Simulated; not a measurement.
# From HSE06 to G0W0: Boron (R-3m, 12 atoms a cell)

Aim: the quasiparticle gap of Boron (R-3m, 12 atoms a cell), starting from HSE06.

Program: the unnamed code. Level of theory: HSE06, then G0W0 on it, plane waves, PAW. Results are calculated unless marked as measured.

**1. The starting structure**

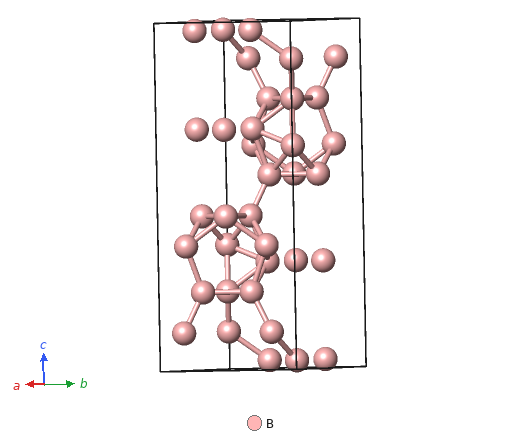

Start, viewed slightly off an axis; boron pink. This picture shows the conventional cell, with its axes. Bonds to atoms that aren't drawn are left out.

The cell and positions come from the Crystallography Open Database and are kept as given unless a step says otherwise. The default PAW set here is soft_2. Its files were made with PBE.

**2. HSE06 levels on the mesh and at listed points**

HSE06 mixes in a quarter of exact exchange at short range.

This step: DFT, HSE06, plane waves, PAW.

The input, input.yaml:

```yaml
crystal:
  lattice:
    - [2.45895, 1.4196754444, 4.1935]
    - [-2.45895, 1.4196754444, 4.1935]
    - [0.0, -2.8393508888, 4.1935]
  atoms:
    - { symbol: B, position: [0.01019, 0.65361, 0.01019] }
    - { symbol: B, position: [0.01019, 0.01019, 0.65361] }
    - { symbol: B, position: [0.65361, 0.01019, 0.01019] }
    - { symbol: B, position: [0.98981, 0.34639, 0.98981] }
    - { symbol: B, position: [0.34639, 0.98981, 0.98981] }
    - { symbol: B, position: [0.98981, 0.98981, 0.34639] }
    - { symbol: B, position: [0.22118, 0.6306, 0.22118] }
    - { symbol: B, position: [0.22118, 0.22118, 0.6306] }
    - { symbol: B, position: [0.6306, 0.22118, 0.22118] }
    - { symbol: B, position: [0.77882, 0.3694, 0.77882] }
    - { symbol: B, position: [0.3694, 0.77882, 0.77882] }
    - { symbol: B, position: [0.77882, 0.77882, 0.3694] }
kpoints:
  mp_grid: { grid: [4, 4, 4] }
  band_path:
    path:
      - [0.0, 0.0, 0.0]
      - [0.5, 0.5, 0.5]
      - [0.7569262561, 0.2430737439, 0.5]
      - [0.5, -0.2430737439, 0.2430737439]
      - [0.5, 0.0, 0.0]
      - [0.371536872, -0.371536872, 0.0]
      - [0.628463128, 0.0, 0.371536872]
      - [0.5, 0.0, 0.5]
      - [0.1, 0.1, 0.1]
    npoints: 1
hamiltonian:
  xc: hse06
scf:
  occupations: { method: fixed }
  n_extra_bands: 8
output:
  forces: true
  stress: true
  eigenvalues: true
```

On the command line:

```
$ dft run input.yaml --threads 3 --pin off --max-ram 64512MiB --backend cuda --events-out ev --progress --plain --runs-dir out --devices 1 --max-vram 24GiB  # rebuilt from the run's record
```

Numbers of over 12 decimals in the logs are rounded to 6 here.

The program printed:

```text
Warning: output.stress: scf.convergence.dr2_threshold = 1e-7 eV (the SCF's general default) is looser than the 1.2e-9 eV advised for a printed stress (1e-10 eV for each atom of the cell: 12). What an SCF threshold leaves in a stress goes as its square root, and in the free energy as the threshold itself, and one threshold admits the most on a small cell: [figures from the program's tests cut] Set scf.convergence.dr2_threshold to 1.2e-9 eV or tighter. The threshold is an SCF's pass mark: one that does not reach it within its budget of iterations ends unconverged, or closes short of it on a stop that the run arms, and scf.convergence.dr2_threshold's page says what that costs each kind of run
Warning: output.stress: scf.exx.energy_threshold = 1e-6 eV is looser than the 1.2e-7 eV advised for a stress under a hybrid functional (1e-8 eV for each atom of the cell: 12). Every SCF of the exchange loop can meet its threshold on dr2 while the loop round them stops early: no threshold on dr2 bounds what that leaves in the stress. Set scf.exx.energy_threshold to 1.2e-7 eV or tighter. The threshold is the loop's pass mark: a loop that does not reach it within its budget of cycles ends unconverged, and scf.exx.energy_threshold's page has the law
scf.n_extra_bands = 8 over 18 filled bands (N_el = 36.0): the run solves 26 bands
GPUs: using 1 of 1 available (devices: 1).
Engine: dft, x86_64-unknown-linux-gnu
Pseudopotentials: kind: paw
Pseudopotential: B, paw, valence charge 3, recommended cutoff 420 eV (normal), B.paw
Functional definition: HSE06
  parameter a = 0.25
  parameter omega = 0.11/bohr
  exchange = pbe_x - a*pbe_x_sr(omega) + a*exact_x_sr(omega)
  correlation = pbe_c
davidson cushion auto → on  (no smearing: the cushion is to keep the highest requested band from converging to the state above it; pin scf.eigensolver.cushion to override)
device memory: the entry about to start is reckoned to put 0.9 GiB on a device that reports 77.4 GiB free (of which the cap on the GPU budget leaves the run 24.0 GiB)
GPU FFT provider: cuFFT
GPU libraries: cuBLAS 13.8.1, cuFFT 12.4.0, cuSOLVER 12.3.2
Crystal: 12 atoms, lattice volume = 87.835 Å³
Basis set: ecut = 420 eV, 1731 PW (Γ), exchange–correlation on 72×72×72 points (8 copies of the dense FFT grid, shifted against one another)
Bands: 26, of which v1, the nominal top of the filled ones, is band 18 counted from 1 (17 counted from 0)
Symmetry: 12 space group operations
Space group: R-3m (ITA 166), of the structure as read, at distance tolerance 4.4e-5 Å
k-points: 13 of 64
Non-local potential: B, projectors of the file, l = 0: 2, l = 1: 2, l = 2: 1
PAW form: soft (Blöchl's): semilocal exchange-correlation on the pseudo side does not see the compensation charge
PAW frozen core: B, regenerated for the run's functional, and the local potential with it (the file was generated under x = pbe(κ = 0.804, μ = 0.219515), c = pbe(β = 0.066725))
PAW one-centre angular grid: B, 110 points (default); XC on 64 Gauss nodes
Initial density: superposition of atomic densities (neutral atoms: chi_scale 0, normalization atom), corrected by the library's trained network
Initial wavefunctions: pseudopotential atomic-orbital guess
GPU buffer pool allocated for 46656 grid points (all kernels)
GPU transforms: local potential and band sums: pruned to the plane-wave sphere, on 36×36×36
Functional: x = pbe(κ = 0.804, μ = 0.219515), c = pbe(β = 0.066725), warm-up for x = pbe(κ = 0.804, μ = 0.219515) + 0.25 (exact − pbe) at short range (hse, ω = 0.207870 Å⁻¹), c = pbe(β = 0.066725); HSE06 as pw.x's `hse` composes it (authors' and Libxc's form: `xc: wpbeh`)
SCF iter   1: F=—  HF=-1870.943525 eV  |F-HF|=—  |Δ(HF+E_count)|=         —  Δρ=6.64e-3  dr2=3.56e-2  ethr=1.77e-3  ⟨swp⟩=6.5  Hψ=1824  notcnv=0
preconditioner: auto → none  [insulator: Δε(μ)=1.492 eV  Ē_g=11.014 eV  n_scr=14 (ndim 8)  ℏωp=23.8 eV  f_vac=0.000]
SCF iter   2: F=—  HF=-1870.934703 eV  |F-HF|=—  |Δ(HF+E_count)|=   8.82e-3  Δρ=2.87e-3  dr2=4.34e-3  ethr=9.88e-5  ⟨swp⟩=3.4  Hψ=868  notcnv=0
SCF iter   3: F=—  HF=-1870.934912 eV  |F-HF|=—  |Δ(HF+E_count)|=   2.09e-4  Δρ=6.90e-4  dr2=5.50e-4  ethr=1.21e-5  ⟨swp⟩=3.2  Hψ=914  notcnv=0
iter 4 solved again at ethr=1.21e-7 eV; its pass at ethr=1.53e-6 eV (dr2=4.35e-5 eV) is discarded
SCF iter   4: F=-1870.934873 eV  HF=-1870.934873 eV  |F-HF|=4.16e-7  |Δ(HF+E_count)|=   3.90e-5  Δρ=2.81e-4  dr2=4.39e-5  ethr=1.21e-7  ⟨swp⟩=2.5  Hψ=1745  notcnv=0
SCF 1 stopped early in 4 iterations: F = -1870.934873 eV  dr2 = 4.39e-5
  greatest PAW one-centre occupation: 0.547 electrons in one spin orbital (limit 2), on the B atom at site 4 (counted from 0), in its partial waves of l = 0
device memory: the entry about to start is reckoned to put 1.3 GiB (of the 1.4 GiB reckoned in all, the device holds 0.1 GiB already) on a device that reports 76.5 GiB free (of which the cap on the GPU budget leaves the run 23.9 GiB)
GPU FFT provider: cuFFT
GPU libraries: cuBLAS 13.8.1, cuFFT 12.4.0, cuSOLVER 12.3.2
Initial density: handed on by an earlier stage of this run
Initial wavefunctions: those handed on with the density
GPU buffer pool allocated for 46656 grid points (all kernels)
GPU transforms: local potential and band sums: pruned to the plane-wave sphere, on 36×36×36
Functional: x = pbe(κ = 0.804, μ = 0.219515) + 0.25 (exact − pbe) at short range (hse, ω = 0.207870 Å⁻¹), c = pbe(β = 0.066725); HSE06 as pw.x's `hse` composes it (authors' and Libxc's form: `xc: wpbeh`)
Exchange kernel: α = 0.2500, screened, ω = 0.2079 Å⁻¹, Wigner–Seitz truncation, v(0) = 1043.9476 eV·Å³, q-mesh 4×4×4, nearest image of the exchange supercell L = 19.67 Å, pair-density grid 20×20×20, without the augmentation charges, whose exchange is taken in its separable form by FFT convolution over the k-point mesh (sized by the pseudopotential files, 27×27×30 at the most), smooth part of the exact exchange by density-matrix convolution in up to 1.37 GiB of GPU memory as planned if the GPU has room (build and FFT work areas not counted)
Frozen-core exchange: fock
SCF iter   1: F=—  HF=-1872.244486 eV  |F-HF|=—  |Δ(HF+E_count)|=         —  Δρ=5.04e-3  dr2=1.61e-2  ethr=1.22e-6  ⟨swp⟩=7.5  Hψ=1882  notcnv=0
preconditioner: auto → none  [insulator: Δε(μ)=1.963 eV  Ē_g=12.688 eV  n_scr=14 (ndim 8)  ℏωp=23.8 eV  f_vac=0.000]
SCF iter   2: F=—  HF=-1872.238008 eV  |F-HF|=—  |Δ(HF+E_count)|=   6.48e-3  Δρ=2.21e-3  dr2=2.91e-3  ethr=1.22e-6  ⟨swp⟩=4.8  Hψ=1309  notcnv=0
SCF iter   3: F=—  HF=-1872.244862 eV  |F-HF|=—  |Δ(HF+E_count)|=   6.85e-3  Δρ=1.01e-3  dr2=7.84e-4  ethr=1.22e-6  ⟨swp⟩=4.4  Hψ=1203  notcnv=0
SCF iter   4: F=—  HF=-1872.244551 eV  |F-HF|=—  |Δ(HF+E_count)|=   3.10e-4  Δρ=1.29e-4  dr2=2.17e-5  ethr=1.22e-6  ⟨swp⟩=3.2  Hψ=981  notcnv=0
SCF iter   5: F=—  HF=-1872.244663 eV  |F-HF|=—  |Δ(HF+E_count)|=   1.12e-4  Δρ=9.56e-5  dr2=1.10e-5  ethr=2.39e-8  ⟨swp⟩=4.7  Hψ=1202  notcnv=0
SCF iter   6: F=-1872.244659 eV  HF=-1872.244660 eV  |F-HF|=6.99e-7  |Δ(HF+E_count)|=   3.72e-6  Δρ=1.97e-5  dr2=1.15e-6  ethr=2.39e-8  ⟨swp⟩=3.0  Hψ=994  notcnv=0
SCF 2 stopped early in 6 iterations: F = -1872.244659 eV  dr2 = 1.15e-6
  Residual-converged pass: ⟨swp⟩=3.8  Hψ=901  notcnv=0  max |occ|·‖R‖ = 6.6e-6 eV (tolerance 6.7e-6 eV)  dr2=1.16e-6  dr2_onsite=1.38e-8  max |Δocc| = 0.0e0
  greatest PAW one-centre occupation: 0.548 electrons in one spin orbital (limit 2), on the B atom at site 2 (counted from 0), in its partial waves of l = 0
hybrid outer 1: dexx = +8.845e-3 eV, tail = 1.15e-5 eV
GPU FFT provider: cuFFT
GPU libraries: cuBLAS 13.8.1, cuFFT 12.4.0, cuSOLVER 12.3.2
GPU buffer pool allocated for 46656 grid points (all kernels)
GPU transforms: local potential and band sums: pruned to the plane-wave sphere, on 36×36×36
Exchange kernel: α = 0.2500, screened, ω = 0.2079 Å⁻¹, Wigner–Seitz truncation, v(0) = 1043.9476 eV·Å³, q-mesh 4×4×4, nearest image of the exchange supercell L = 19.67 Å, pair-density grid 20×20×20, without the augmentation charges, whose exchange is taken in its separable form by FFT convolution over the k-point mesh (sized by the pseudopotential files, 27×27×30 at the most), smooth part of the exact exchange by density-matrix convolution in up to 1.37 GiB of GPU memory as planned if the GPU has room (build and FFT work areas not counted)
Frozen-core exchange: fock
SCF iter   1: F=—  HF=-1872.244576 eV  |F-HF|=—  |Δ(HF+E_count)|=         —  Δρ=1.31e-5  dr2=1.48e-7  ethr=1.60e-7  ⟨swp⟩=3.2  Hψ=876  notcnv=0
preconditioner: auto → none  [insulator: Δε(μ)=2.011 eV  Ē_g=12.687 eV  n_scr=14 (ndim 8)  ℏωp=23.8 eV  f_vac=0.000]
SCF iter   2: F=—  HF=-1872.244576 eV  |F-HF|=—  |Δ(HF+E_count)|=   8.83e-8  Δρ=5.72e-6  dr2=1.75e-8  ethr=3.90e-10  ⟨swp⟩=5.0  Hψ=1190  notcnv=0  defer=1
SCF iter   3: F=-1872.244576 eV  HF=-1872.244576 eV  |F-HF|=7.60e-10  |Δ(HF+E_count)|=  7.11e-10  Δρ=2.57e-6  dr2=2.26e-9  ethr=4.25e-11  ⟨swp⟩=3.0  Hψ=867  notcnv=0
SCF 3 converged in 3 iterations: F = -1872.244576 eV  dr2 = 2.26e-9
  Residual-converged pass: ⟨swp⟩=3.0  Hψ=809  notcnv=0  max |occ|·‖R‖ = 1.1e-6 eV (tolerance 1.1e-6 eV)  dr2=2.24e-9  dr2_onsite=4.08e-10  max |Δocc| = 0.0e0
  greatest PAW one-centre occupation: 0.548 electrons in one spin orbital (limit 2), on the B atom at site 4 (counted from 0), in its partial waves of l = 0
hybrid outer 2: dexx = +1.259e-7 eV, tail = 6.99e-9 eV, Δε = 1.17e-3 eV (about 3.12e-5 eV left of the loop's levels), ΔF = 2.42e-3 eV/Å (tail 2.68e-4)
device memory: the entry about to start is reckoned to put 0.6 GiB on a device that reports 70.1 GiB free (of which the cap on the GPU budget leaves the run 24.0 GiB)
NSCF: frozen V_eff on 9 k-points, pencils in batches of 32, up to order 116
hybrid SCF converged: 2 outer / 9 inner (+4 warm-up), last move |dexx| = 1.26e-7 eV, tail = 6.99e-9 eV
Stability not checked: this state was not tested for a lower state beside it, because the functional holds exact exchange (a hybrid, or Hartree-Fock), whose exchange loop this test does not read (fock_operator; see scf.lower_state_search)
Free energy (F): -1872.244576 eV
Frozen-core exchange: fock
Harris-Foulkes:  -1872.244576 eV  (|F-HF|=7.60e-10)
Internal energy: -1872.244576 eV  (E = F + TS)
E sigma→0 (E₀):  -1872.244576 eV
Fermi energy:    8.657724 eV
--- Per-component energies (eV) ---
  E_band       = 50.376605
  E_kinetic    = 593.239085
  E_local      = -364.313604  (includes V_loc(G=0)·N_el)
  E_nonlocal   = 132.406676
  E_hartree    = 110.635628
  E_xc         = -318.103416
  E_vxc        = -373.803348  (∫ρ·V_xc dr)
  E_exx        = -64.028927  (= α·E_x^exact, valence–valence)
  E_paw        = -949.951279  (= ΣΔE_a)
  E_vpaw       = -30.365459  (= ΣTr[D̂ρ^β])
  E_aug_tail   = -0.000031  (compensation charges beyond the density's cutoff)
  E_ewald      = -1011.978030
  E_core_change = -0.150678  (= ΣΔE_core)
  E_smearing   = -0.000000  (= −TS)
  E_closure    = -0.000000  (closes the sum)
  Σ components = -1872.244576   (vs F -1872.244576, Δ=0.00e0)
--- Forces (eV/Å), atoms counted from 1 ---
  atom   1  B     -0.14285658     0.08247829     0.15647020
  atom   2  B      0.00000000    -0.16495658     0.15647020
  atom   3  B      0.14285658     0.08247829     0.15647020
  atom   4  B      0.14285658    -0.08247829    -0.15647020
  atom   5  B     -0.14285658    -0.08247829    -0.15647020
  atom   6  B     -0.00000000     0.16495658    -0.15647020
  atom   7  B     -0.21880568     0.12632752    -0.08057478
  atom   8  B     -0.00000000    -0.25265504    -0.08057478
  atom   9  B      0.21880568     0.12632752    -0.08057478
  atom  10  B      0.21880568    -0.12632752     0.08057478
  atom  11  B     -0.21880568    -0.12632752     0.08057478
  atom  12  B      0.00000000     0.25265504     0.08057478
  max |Σ_I F_I| component: 2.78e-17 eV/Å
--- Stress (GPa, compression-positive) ---
       -6.106091      -0.000000      -0.000000
       -0.000000      -6.106091       0.000000
       -0.000000       0.000000      -5.163376
  P = ⅓ Tr σ = -5.7919 GPa (-57.919 kbar)
--- Band table (eV; the first three rows and the last of 13) ---
  k-point 0: bands = [... 14 lower, 7.0865, 7.4622, 7.4622, 8.2606, 10.6686, 14.1892, 14.1892, 14.2685, ... 4 higher]
  k-point 1: bands = [... 14 lower, 5.9285, 6.2847, 6.8179, 7.6870, 11.3182, 12.7154, 13.4357, 14.5405, ... 4 higher]
  k-point 2: bands = [... 14 lower, 5.7122, 6.4250, 6.8023, 7.7249, 11.2004, 12.6764, 13.0865, 14.3178, ... 4 higher]
  k-point 12: bands = [... 14 lower, 5.4021, 6.6211, 6.6211, 8.6577, 11.9785, 12.1529, 12.1529, 14.5957, ... 4 higher]
```

Elapsed: 18 s, on 1 × NVIDIA H100 80GB HBM3 (shared by 3 runs) with 3 threads of AMD EPYC 7R13 (Zen 3), shared host; peak memory 1.5 GiB.

In the SCF lines HF is the Harris–Foulkes energy and dr2 the Hartree energy of the density residual, in eV; the loop may stop once dr2 is under the threshold and the program's other checks hold. Hψ counts applications of the Hamiltonian.

This step gave:

```
gap                     : 2.011 eV
valence top at          : T
conduction bottom at    : Γ
least direct gap        : 2.403 eV
exact-exchange fraction : 0.25
```

Over mesh and listed points the gap is 2.011 eV, from k = (0.500, 0.500, 0.500) to k = Γ. The least direct gap found is 2.403 eV, at k = (0.100, 0.100, 0.100). The program's warnings for this run: stress exchange threshold loose; stress scf threshold loose.

(Continued in part 2 of 2.)

[Paths, hosts, dates, memory and timing lines, banners, echoed tables and standing remarks are left out of the program output.]

[Logs are printed without paths, hosts, clocks, repeated set-up lines and the standing remarks that a program may print on its own settings, such as how far it seeks lower states.]

[Runs of the session that timed out or met a known fault of the program may be left out.]

[Cells called generated may have been cut or substituted from an entry of the Crystallography Open Database or the Materials Project.]

[Hosts, paths, dates, database ids (printed as entryN), source tags and the programs' standing remarks are cut or masked in the printed files.]

[Where an RPA ε∞ is given, it is that of the G0W0 mesh and is not shown converged in it. Names of k-points follow the symmetry that the program found, which can be lower than the space group named. Band edges on a path are those of the sampled points; other points can move an edge, and change direct to indirect where valleys lie close.]

[Hybrid gaps are those of their k-mesh and are not shown converged in it.]
